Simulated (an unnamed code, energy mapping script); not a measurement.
# CrTe: J from the energies of magnetic orders, part 2 of 3

How strongly do the moments of CrTe couple under PBE+U with a computed U? The plan is to run several orders and fit a Heisenberg model.

PBE with U on Cr d by linear response, ortho-atomic projectors; plane waves, U on orthogonalised atomic orbitals unless named otherwise, collinear spin, no spin–orbit coupling.

So far. Step 4 (Order 1: parallel, cell A of 4 atoms): The run ends ferromagnetic.

## (5) Run 2 (compensated +−; cell A, 4 atoms)

Level of this step: PBE with U = 4.16 eV on Cr d, ortho-atomic projectors (unnamed code).

This order reverses 2 of the 2 neighbours at 3.11 Å, 0 of the 6 neighbours at 3.98 Å and 12 of the 12 neighbours at 5.05 Å, counted for an average magnetic atom.

input.yaml

```yaml
crystal:
  lattice:
    - [3.981, 0.0, 0.0]
    - [-1.9905, 3.447647132, 0.0]
    - [0.0, 0.0, 6.211]
  atoms:
    - { symbol: Cr, position: [0.0, 0.0, 0.0], spin: 3.0 }
    - { symbol: Cr, position: [0.0, 0.0, 0.5], spin: -3.0 }
    - { symbol: Te, position: [0.333333333, 0.666666667, 0.25] }
    - { symbol: Te, position: [0.666666667, 0.333333333, 0.75] }
magnetization:
  spin_polarized: true
kpoints:
  mp_grid: { grid: [11, 11, 6] }
hamiltonian:
  xc: pbe
  hubbard:
    sites:
      - { species: Cr, l: d, u_eff: 4.16 }
      - { site: 0, l: d, u_eff: 4.16, starting_ns: [{ spin: up, occupation_matrix: cr1_major }, { spin: down, occupation_matrix: cr1_minor }] }
      - { site: 1, l: d, u_eff: 4.16, starting_ns: [{ spin: up, occupation_matrix: cr2_minor }, { spin: down, occupation_matrix: cr2_major }] }
    projectors: ortho-atomic
    occupation_matrices:
      cr1_major:
        matrix:
          - [0.979, 0.0, 0.0, 0.0, 0.0]
          - [0.0, 0.892, 0.0, 0.0, -0.064]
          - [0.0, 0.0, 0.892, -0.064, 0.0]
          - [0.0, 0.0, -0.064, 0.939, 0.0]
          - [0.0, -0.064, 0.0, 0.0, 0.939]
      cr1_minor:
        matrix:
          - [0.038, 0.0, 0.0, 0.0, 0.0]
          - [0.0, 0.092, 0.0, 0.0, 0.044]
          - [0.0, 0.0, 0.092, 0.044, 0.0]
          - [0.0, 0.0, 0.044, 0.062, 0.0]
          - [0.0, 0.044, 0.0, 0.0, 0.062]
      cr2_major:
        matrix:
          - [0.979, 0.0, 0.0, 0.0, 0.0]
          - [0.0, 0.892, 0.0, 0.0, 0.064]
          - [0.0, 0.0, 0.892, 0.064, 0.0]
          - [0.0, 0.0, 0.064, 0.939, 0.0]
          - [0.0, 0.064, 0.0, 0.0, 0.939]
      cr2_minor:
        matrix:
          - [0.038, 0.0, 0.0, 0.0, 0.0]
          - [0.0, 0.092, 0.0, 0.0, -0.044]
          - [0.0, 0.0, 0.092, -0.044, 0.0]
          - [0.0, 0.0, -0.044, 0.062, 0.0]
          - [0.0, -0.044, 0.0, 0.0, 0.062]
scf:
  occupations: { method: fermi_dirac, width: 0.05 }
output:
  eigenvalues: true
```

Command:

```sh
dft run input.yaml --threads 4 --pin off --max-ram 8192MiB --backend cpu --events-out ev --progress --plain --runs-dir out
```

Numbers of over 12 decimals in the logs are rounded to 6 here.

The program printed:

```text
[...]
Crystal: 4 atoms, lattice volume = 85.246 Å³
Basis set: ecut = 420 eV, 1701 PW (Γ)
Bands: 40, of which v1, the nominal top of the filled ones, is band 30 counted from 1 (29 counted from 0)
Symmetry: 12 space group operations
[...]
k-points: 84 of 726
[...]
Starting moments: Σ|m| = 6 μB on 2 of 4 sites
[...]
SCF iter   1: F=—  HF=-20710.993708 eV  |F-HF|=—  |Δ(HF+E_count)|=         —  Δρ=3.97e-2 (↑3.97e-2 ↓3.97e-2)  dr2=3.67e0  dr2_m=5.50e-1  M=-0.000 μB ∫|m|=7.928 μB  β_m=1.00  ethr=3.10e-3  ⟨swp⟩=5.7  Hψ=25548  notcnv=0  defer=81
[...]
SCF iter  13: F=-20711.483284 eV  HF=-20711.483284 eV  |F-HF|=2.34e-9  |Δ(HF+E_count)|=   4.15e-7  Δρ=5.78e-6 (↑5.78e-6 ↓5.28e-6)  dr2=2.33e-8  dr2_m=1.73e-8  M=-0.000 μB ∫|m|=8.776 μB  ethr=1.67e-10  ⟨swp⟩=8.6  Hψ=23309  notcnv=0
SCF 1 converged in 13 iterations: F = -20711.483284 eV  dr2 = 2.33e-8
[...]
SCF converged after 13 iterations
Magnetization: -0.0000 μB (30.0000 up, 30.0000 down)
Absolute magnetization: 8.7823 μB (∫|ρ↑−ρ↓|, with the PAW one-centre terms)
[...]
Per-site moments (μB) at R_I (Å): [(3.884729, 1.144182), (-3.884748, 1.144182), (6.416758564426748e-7, 1.144182), (6.416758567229995e-7, 1.144182)]
Free energy (F): -20711.483284 eV
[...]
Internal energy: -20711.453863 eV  (E = F + TS)
E sigma→0 (E₀):  -20711.468573 eV
Entropy (-TS):   -0.029421 eV (-7.355 meV/atom)
Fermi energy:    12.962833 eV
[...]
--- Specified on-site occupations, and those of the state reported ---
  electrons in the specified blocks: 9.9740 specified, 9.9574 found
[...]
--- Band table (eV; the first three rows and the last of 168) ---
  k-point 0 ↑: bands = [... 26 lower, 12.3650, 12.3650, 12.8474, 12.8474, 12.9267, 15.9756, 16.7077, 16.7077, ... 6 higher]
  k-point 1 ↑: bands = [... 26 lower, 11.9832, 11.9832, 12.3650, 13.2801, 13.2801, 15.9024, 16.6217, 16.6217, ... 6 higher]
  k-point 2 ↑: bands = [... 26 lower, 11.3585, 11.5853, 11.5853, 13.7992, 13.7992, 15.7483, 16.4186, 16.4186, ... 6 higher]
  k-point 83 ↓: bands = [... 26 lower, 9.9898, 10.3200, 10.3822, 13.0584, 13.3791, 16.2564, 16.7415, 16.8727, ... 6 higher]
Occupation matrices written to <dir>
```

The job ended after 10 s (4 threads of Arm Neoverse V1, shared host; peak memory 0.82 GiB).

Spin moment in the sphere by atom:

```csv
atom,spin moment in the sphere (μB)
Cr1,3.88
Cr2,-3.88
Te3,0.00
Te4,0.00
```

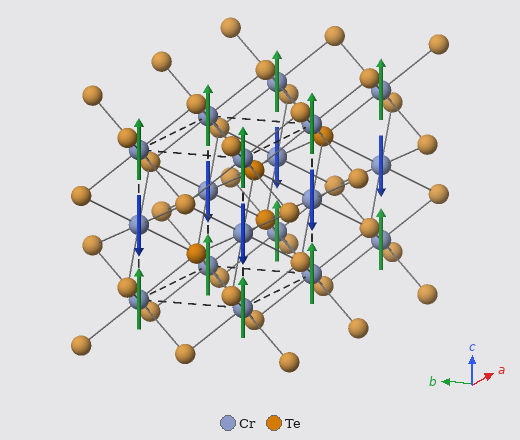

Spin moment in the sphere as arrows, the longest 3.88 μB. Up and down stand for the sign. Arrows give size and sign along the axis of quantisation, drawn up and down the page. The two directions have two colours. 2×1×1 cells are drawn. Some periodic images of atoms are drawn too.

The run ends antiferromagnetic, 304.62 meV a magnetic atom above the parallel order of its cell (energies taken at zero occupation width, not the printed F).

## (6) Order 3: parallel, cell B of 8 atoms

The parallel order again, as the reference for this cell.

input.yaml: that of step 5 with these lines changed.

```diff
@@ -2,10 +2,14 @@
   lattice:
-    - [3.981, 0.0, 0.0]
-    - [-1.9905, 3.447647132, 0.0]
-    - [0.0, 0.0, 6.211]
+    - [-3.981, 0.0, 0.0]
+    - [0.0, 6.895294264, 0.0]
+    - [1.9905, -3.447647132, -6.211]
   atoms:
     - { symbol: Cr, position: [0.0, 0.0, 0.0], spin: 3.0 }
-    - { symbol: Cr, position: [0.0, 0.0, 0.5], spin: -3.0 }
-    - { symbol: Te, position: [0.333333333, 0.666666667, 0.25] }
-    - { symbol: Te, position: [0.666666667, 0.333333333, 0.75] }
+    - { symbol: Cr, position: [0.5, 0.5, 0.0], spin: 3.0 }
+    - { symbol: Cr, position: [0.75, 0.75, 0.5], spin: 3.0 }
+    - { symbol: Cr, position: [0.25, 0.25, 0.5], spin: 3.0 }
+    - { symbol: Te, position: [0.875, 0.208333334, 0.75] }
+    - { symbol: Te, position: [0.375, 0.708333333, 0.75] }
+    - { symbol: Te, position: [0.125, 0.791666666, 0.25] }
+    - { symbol: Te, position: [0.625, 0.291666667, 0.25] }
 magnetization:
@@ -13,3 +17,3 @@
 kpoints:
-  mp_grid: { grid: [11, 11, 6] }
+  mp_grid: { grid: [12, 6, 12] }
 hamiltonian:
@@ -20,3 +24,5 @@
       - { site: 0, l: d, u_eff: 4.16, starting_ns: [{ spin: up, occupation_matrix: cr1_major }, { spin: down, occupation_matrix: cr1_minor }] }
-      - { site: 1, l: d, u_eff: 4.16, starting_ns: [{ spin: up, occupation_matrix: cr2_minor }, { spin: down, occupation_matrix: cr2_major }] }
+      - { site: 1, l: d, u_eff: 4.16, starting_ns: [{ spin: up, occupation_matrix: cr1_major }, { spin: down, occupation_matrix: cr1_minor }] }
+      - { site: 2, l: d, u_eff: 4.16, starting_ns: [{ spin: up, occupation_matrix: cr2_major }, { spin: down, occupation_matrix: cr2_minor }] }
+      - { site: 3, l: d, u_eff: 4.16, starting_ns: [{ spin: up, occupation_matrix: cr2_major }, { spin: down, occupation_matrix: cr2_minor }] }
     projectors: ortho-atomic
```

The program printed:

```text
[...]
Crystal: 8 atoms, lattice volume = 170.493 Å³
Basis set: ecut = 420 eV, 3373 PW (Γ)
Bands: 80, of which v1, the nominal top of the filled ones, is band 60 counted from 1 (59 counted from 0)
Symmetry: 16 space group operations
[...]
k-points: 154 of 864
[...]
Starting moments: Σ|m| = 12 μB on 4 of 8 sites
[...]
k-point 1 ↑: bands = [... 56 lower, 10.0959, 10.1521, 10.3824, 10.4164, 10.6006, 10.6013, 11.6113, 12.3035, ... 16 higher]
  k-point 2 ↑: bands = [... 56 lower, 10.0700, 10.1787, 10.3635, 10.4332, 10.4383, 10.4389, 11.4834, 11.8876, ... 16 higher]
  k-point 153 ↓: bands = [... 56 lower, 16.5972, 16.5972, 16.8638, 16.8638, 17.1204, 17.1204, 17.3206, 17.3206, ... 16 higher]
Occupation matrices written to <dir>
[key lines of the parts left out:]
SCF converged after 13 iterations
Magnetization: 16.0000 μB (68.0000 up, 52.0000 down)
Free energy (F): -41424.172679 eV
Fermi energy:    13.092513 eV
```

Run time: 2.2 min. Hardware: 4 threads; peak memory 3.2 GiB; 8.2 min of CPU time.

The run ends ferromagnetic. For each magnetic atom its energy differs from the parallel run of the first cell by -1.72 meV, an error that one common reference would have brought in.

## (7) Compensated +−+− start in cell B (8 atoms)

This order reverses 1 of the 2 neighbours at 3.11 Å, 4 of the 6 neighbours at 3.98 Å and 6 of the 12 neighbours at 5.05 Å, counted for an average magnetic atom.

input.yaml: that of step 6 with these lines changed.

```diff
@@ -7,5 +7,5 @@
     - { symbol: Cr, position: [0.0, 0.0, 0.0], spin: 3.0 }
-    - { symbol: Cr, position: [0.5, 0.5, 0.0], spin: 3.0 }
+    - { symbol: Cr, position: [0.5, 0.5, 0.0], spin: -3.0 }
     - { symbol: Cr, position: [0.75, 0.75, 0.5], spin: 3.0 }
-    - { symbol: Cr, position: [0.25, 0.25, 0.5], spin: 3.0 }
+    - { symbol: Cr, position: [0.25, 0.25, 0.5], spin: -3.0 }
     - { symbol: Te, position: [0.875, 0.208333334, 0.75] }
@@ -24,5 +24,5 @@
       - { site: 0, l: d, u_eff: 4.16, starting_ns: [{ spin: up, occupation_matrix: cr1_major }, { spin: down, occupation_matrix: cr1_minor }] }
-      - { site: 1, l: d, u_eff: 4.16, starting_ns: [{ spin: up, occupation_matrix: cr1_major }, { spin: down, occupation_matrix: cr1_minor }] }
+      - { site: 1, l: d, u_eff: 4.16, starting_ns: [{ spin: up, occupation_matrix: cr1_minor }, { spin: down, occupation_matrix: cr1_major }] }
       - { site: 2, l: d, u_eff: 4.16, starting_ns: [{ spin: up, occupation_matrix: cr2_major }, { spin: down, occupation_matrix: cr2_minor }] }
-      - { site: 3, l: d, u_eff: 4.16, starting_ns: [{ spin: up, occupation_matrix: cr2_major }, { spin: down, occupation_matrix: cr2_minor }] }
+      - { site: 3, l: d, u_eff: 4.16, starting_ns: [{ spin: up, occupation_matrix: cr2_minor }, { spin: down, occupation_matrix: cr2_major }] }
     projectors: ortho-atomic
```

The program printed:

```text
[...]
Crystal: 8 atoms, lattice volume = 170.493 Å³
Basis set: ecut = 420 eV, 3373 PW (Γ)
Bands: 80, of which v1, the nominal top of the filled ones, is band 60 counted from 1 (59 counted from 0)
Symmetry: 4 space group operations
[...]
k-points: 154 of 864 (time reversal used)
[...]
Starting moments: Σ|m| = 12 μB on 4 of 8 sites
[...]
k-point 1 ↑: bands = [... 56 lower, 12.0983, 12.5114, 12.6273, 12.8121, 13.5568, 14.0745, 15.2661, 15.6303, ... 16 higher]
  k-point 2 ↑: bands = [... 56 lower, 11.8229, 12.4065, 12.6908, 12.8440, 13.6521, 14.0187, 15.1341, 15.5706, ... 16 higher]
  k-point 153 ↓: bands = [... 56 lower, 10.8149, 11.3691, 12.0934, 12.7497, 13.2253, 13.8103, 15.1443, 15.3275, ... 16 higher]
Occupation matrices written to <dir>
[key lines of the parts left out:]
SCF converged after 13 iterations
Magnetization: 0.0001 μB (60.0001 up, 59.9999 down)
Free energy (F): -41423.518933 eV
Fermi energy:    12.965640 eV
```

Wall time 2.9 min (4 threads); peak memory 3.3 GiB; 11 min of CPU time.

The run ends antiferromagnetic, 164.25 meV a magnetic atom above the parallel order of its cell (energies taken at zero occupation width, not the printed F).

## (8) Run 5 (uncompensated +++−; cell B, 8 atoms)

This order reverses 1 of the 2 neighbours at 3.11 Å, 2 of the 6 neighbours at 3.98 Å and 6 of the 12 neighbours at 5.05 Å, counted for an average magnetic atom.

input.yaml: that of step 7 with these lines changed.

```diff
@@ -7,3 +7,3 @@
     - { symbol: Cr, position: [0.0, 0.0, 0.0], spin: 3.0 }
-    - { symbol: Cr, position: [0.5, 0.5, 0.0], spin: -3.0 }
+    - { symbol: Cr, position: [0.5, 0.5, 0.0], spin: 3.0 }
     - { symbol: Cr, position: [0.75, 0.75, 0.5], spin: 3.0 }
@@ -24,3 +24,3 @@
       - { site: 0, l: d, u_eff: 4.16, starting_ns: [{ spin: up, occupation_matrix: cr1_major }, { spin: down, occupation_matrix: cr1_minor }] }
-      - { site: 1, l: d, u_eff: 4.16, starting_ns: [{ spin: up, occupation_matrix: cr1_minor }, { spin: down, occupation_matrix: cr1_major }] }
+      - { site: 1, l: d, u_eff: 4.16, starting_ns: [{ spin: up, occupation_matrix: cr1_major }, { spin: down, occupation_matrix: cr1_minor }] }
       - { site: 2, l: d, u_eff: 4.16, starting_ns: [{ spin: up, occupation_matrix: cr2_major }, { spin: down, occupation_matrix: cr2_minor }] }
```

The program printed:

```text
[...]
Crystal: 8 atoms, lattice volume = 170.493 Å³
Basis set: ecut = 420 eV, 3373 PW (Γ)
Bands: 80, of which v1, the nominal top of the filled ones, is band 60 counted from 1 (59 counted from 0)
Symmetry: 4 space group operations
[...]
k-points: 242 of 864
[...]
Starting moments: Σ|m| = 12 μB on 4 of 8 sites
[...]
k-point 1 ↑: bands = [... 56 lower, 10.3760, 10.9300, 11.5864, 11.7470, 12.4899, 12.5293, 12.8532, 12.8916, ... 16 higher]
  k-point 2 ↑: bands = [... 56 lower, 10.3640, 10.8402, 11.2937, 11.5038, 12.4433, 12.5515, 12.7453, 13.1258, ... 16 higher]
  k-point 241 ↓: bands = [... 56 lower, 13.0454, 14.7837, 15.0300, 15.6801, 15.8359, 16.6376, 16.7587, 16.9971, ... 16 higher]
Occupation matrices written to <dir>
[key lines of the parts left out:]
SCF converged after 17 iterations
Magnetization: 7.9922 μB (63.9961 up, 56.0039 down)
Free energy (F): -41423.499869 eV
Fermi energy:    12.990669 eV
```

Run time: 3.7 min. Hardware: 4 threads; peak memory 4.7 GiB.

The run ends ferrimagnetic, 170.63 meV a magnetic atom above the parallel order of its cell (energies taken at zero occupation width, not the printed F).

## (9) Run 6 (parallel; cell C, 8 atoms)

The parallel order again, as the reference for this cell.

This run holds the same structure in another cell (b 6.895 → 6.211 Å, c 7.377 → 6.895 Å, α 117.9 → 90.0°, β 105.7 → 90.0°).

input.yaml: that of step 8 with these lines changed.

```diff
@@ -3,13 +3,13 @@
     - [-3.981, 0.0, 0.0]
-    - [0.0, 6.895294264, 0.0]
-    - [1.9905, -3.447647132, -6.211]
+    - [0.0, 0.0, -6.211]
+    - [0.0, -6.895294264, 0.0]
   atoms:
+    - { symbol: Cr, position: [0.5, 0.0, 0.5], spin: 3.0 }
     - { symbol: Cr, position: [0.0, 0.0, 0.0], spin: 3.0 }
-    - { symbol: Cr, position: [0.5, 0.5, 0.0], spin: 3.0 }
-    - { symbol: Cr, position: [0.75, 0.75, 0.5], spin: 3.0 }
-    - { symbol: Cr, position: [0.25, 0.25, 0.5], spin: -3.0 }
-    - { symbol: Te, position: [0.875, 0.208333334, 0.75] }
-    - { symbol: Te, position: [0.375, 0.708333333, 0.75] }
-    - { symbol: Te, position: [0.125, 0.791666666, 0.25] }
-    - { symbol: Te, position: [0.625, 0.291666667, 0.25] }
+    - { symbol: Cr, position: [0.5, 0.5, 0.5], spin: 3.0 }
+    - { symbol: Cr, position: [0.0, 0.5, 0.0], spin: 3.0 }
+    - { symbol: Te, position: [0.500000001, 0.75, 0.166666666] }
+    - { symbol: Te, position: [0.0, 0.75, 0.666666666] }
+    - { symbol: Te, position: [0.0, 0.25, 0.333333334] }
+    - { symbol: Te, position: [0.499999999, 0.25, 0.833333334] }
 magnetization:
@@ -17,3 +17,3 @@
 kpoints:
-  mp_grid: { grid: [12, 6, 12] }
+  mp_grid: { grid: [9, 6, 6] }
 hamiltonian:
@@ -26,3 +26,3 @@
       - { site: 2, l: d, u_eff: 4.16, starting_ns: [{ spin: up, occupation_matrix: cr2_major }, { spin: down, occupation_matrix: cr2_minor }] }
-      - { site: 3, l: d, u_eff: 4.16, starting_ns: [{ spin: up, occupation_matrix: cr2_minor }, { spin: down, occupation_matrix: cr2_major }] }
+      - { site: 3, l: d, u_eff: 4.16, starting_ns: [{ spin: up, occupation_matrix: cr2_major }, { spin: down, occupation_matrix: cr2_minor }] }
     projectors: ortho-atomic
```

The program printed:

```text
[...]
Crystal: 8 atoms, lattice volume = 170.493 Å³
Basis set: ecut = 420 eV, 3351 PW (Γ)
Bands: 80, of which v1, the nominal top of the filled ones, is band 60 counted from 1 (59 counted from 0)
Symmetry: 16 space group operations
[...]
k-points: 80 of 324
[...]
Starting moments: Σ|m| = 12 μB on 4 of 8 sites
[...]
k-point 1 ↑: bands = [... 56 lower, 10.1767, 10.3770, 10.5730, 10.5872, 10.6645, 10.6688, 10.7879, 11.6417, ... 16 higher]
  k-point 2 ↑: bands = [... 56 lower, 10.2113, 10.4310, 10.5256, 10.6614, 10.6614, 11.1038, 11.1875, 11.2450, ... 16 higher]
  k-point 79 ↓: bands = [... 56 lower, 16.4945, 16.4945, 16.4945, 16.4945, 17.0042, 17.0042, 17.0042, 17.0042, ... 16 higher]
Occupation matrices written to <dir>
[key lines of the parts left out:]
SCF converged after 13 iterations
Magnetization: 16.0001 μB (68.0000 up, 52.0000 down)
Free energy (F): -41424.174029 eV
Fermi energy:    13.085452 eV
```

Elapsed: 59 s, on 4 threads; peak memory 1.9 GiB; 3.8 min of CPU time.

The run ends ferromagnetic. For each magnetic atom its energy differs from the parallel run of the first cell by -2.17 meV, an error that one common reference would have brought in.

## (10) Compensated +−+− start in cell C (8 atoms)

This order reverses 0 of the 2 neighbours at 3.11 Å, 4 of the 6 neighbours at 3.98 Å and 8 of the 12 neighbours at 5.05 Å, counted for an average magnetic atom.

input.yaml: that of step 9 with these lines changed.

```diff
@@ -7,5 +7,5 @@
     - { symbol: Cr, position: [0.5, 0.0, 0.5], spin: 3.0 }
-    - { symbol: Cr, position: [0.0, 0.0, 0.0], spin: 3.0 }
+    - { symbol: Cr, position: [0.0, 0.0, 0.0], spin: -3.0 }
     - { symbol: Cr, position: [0.5, 0.5, 0.5], spin: 3.0 }
-    - { symbol: Cr, position: [0.0, 0.5, 0.0], spin: 3.0 }
+    - { symbol: Cr, position: [0.0, 0.5, 0.0], spin: -3.0 }
     - { symbol: Te, position: [0.500000001, 0.75, 0.166666666] }
@@ -24,5 +24,5 @@
       - { site: 0, l: d, u_eff: 4.16, starting_ns: [{ spin: up, occupation_matrix: cr1_major }, { spin: down, occupation_matrix: cr1_minor }] }
-      - { site: 1, l: d, u_eff: 4.16, starting_ns: [{ spin: up, occupation_matrix: cr1_major }, { spin: down, occupation_matrix: cr1_minor }] }
+      - { site: 1, l: d, u_eff: 4.16, starting_ns: [{ spin: up, occupation_matrix: cr1_minor }, { spin: down, occupation_matrix: cr1_major }] }
       - { site: 2, l: d, u_eff: 4.16, starting_ns: [{ spin: up, occupation_matrix: cr2_major }, { spin: down, occupation_matrix: cr2_minor }] }
-      - { site: 3, l: d, u_eff: 4.16, starting_ns: [{ spin: up, occupation_matrix: cr2_major }, { spin: down, occupation_matrix: cr2_minor }] }
+      - { site: 3, l: d, u_eff: 4.16, starting_ns: [{ spin: up, occupation_matrix: cr2_minor }, { spin: down, occupation_matrix: cr2_major }] }
     projectors: ortho-atomic
```

The program printed:

```text
[...]
Crystal: 8 atoms, lattice volume = 170.493 Å³
Basis set: ecut = 420 eV, 3351 PW (Γ)
Bands: 80, of which v1, the nominal top of the filled ones, is band 60 counted from 1 (59 counted from 0)
Symmetry: 8 space group operations
[...]
k-points: 80 of 324
[...]
Starting moments: Σ|m| = 12 μB on 4 of 8 sites
[...]
k-point 1 ↑: bands = [... 56 lower, 11.8420, 12.1299, 12.2455, 13.2166, 13.3118, 14.4880, 14.9103, 16.1577, ... 16 higher]
  k-point 2 ↑: bands = [... 56 lower, 11.4304, 11.8941, 11.9367, 13.0582, 13.6469, 14.7364, 14.8481, 16.2221, ... 16 higher]
  k-point 79 ↓: bands = [... 56 lower, 11.0750, 11.0750, 12.7868, 12.7868, 13.3047, 13.3047, 15.5740, 15.5740, ... 16 higher]
Occupation matrices written to <dir>
[key lines of the parts left out:]
SCF converged after 13 iterations
Magnetization: -0.0001 μB (59.9999 up, 60.0001 down)
Free energy (F): -41423.297666 eV
Fermi energy:    13.096368 eV
```

It took 47 s on 4 threads; peak memory 2 GiB; 3.1 min of CPU time.

The run ends antiferromagnetic, 221.39 meV a magnetic atom above the parallel order of its cell (energies taken at zero occupation width, not the printed F).

(Continued in part 3 of 3.)

[Logs and program files are shortened in this print: banners, set-up blocks, solver, clock and traceback lines can be left out without a mark of their own.]

[Logs are printed without paths, hosts, clocks, repeated set-up lines and the standing remarks that a program may print on its own settings, such as how far it seeks lower states.]

[Hosts, paths, dates, database ids (printed as entryN), source tags and the programs' standing remarks are cut or masked in the printed files.]

[Where a cell is said to come from a database of computed structures, the database is the Materials Project.]
